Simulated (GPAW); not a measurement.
# The band structure of K₂Se

K₂Se, cubic, space group Fm3̄m (No. 225); a = 7.676 Å. The bands below were computed with LDA in GPAW (a plane-wave cutoff of 450 eV). Dots are the computed points. Zero is the top of the valence band.

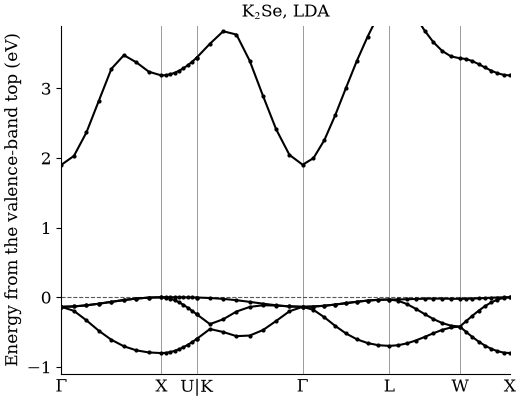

## Questions

1. Where on the path is the highest filled state?
2. Where is the bottom of the conduction band?
3. Is the gap on this path direct, and how large is it?

## Answers

1. At X.
2. At Γ.
3. Indirect, 1.90 eV; the smallest vertical gap is 2.04 eV.

LDA as a rule gives too small a gap, so the measured one is probably larger. Spin–orbit coupling isn't included.

Measured cost of this study's runs, whether or not they are used above (GPAW, LDA, K2Se, 3 atoms, cutoff 450 eV), all on 4 MPI ranks of Arm Neoverse V2, shared host:

| run | k-mesh | wall time |
| --- | --- | --- |
| SCF | 6×6×6 | 8.3 s |
| bands | – | 27 s |

Each time is that of one step. Some steps read the files of earlier runs, which need not all be listed here.
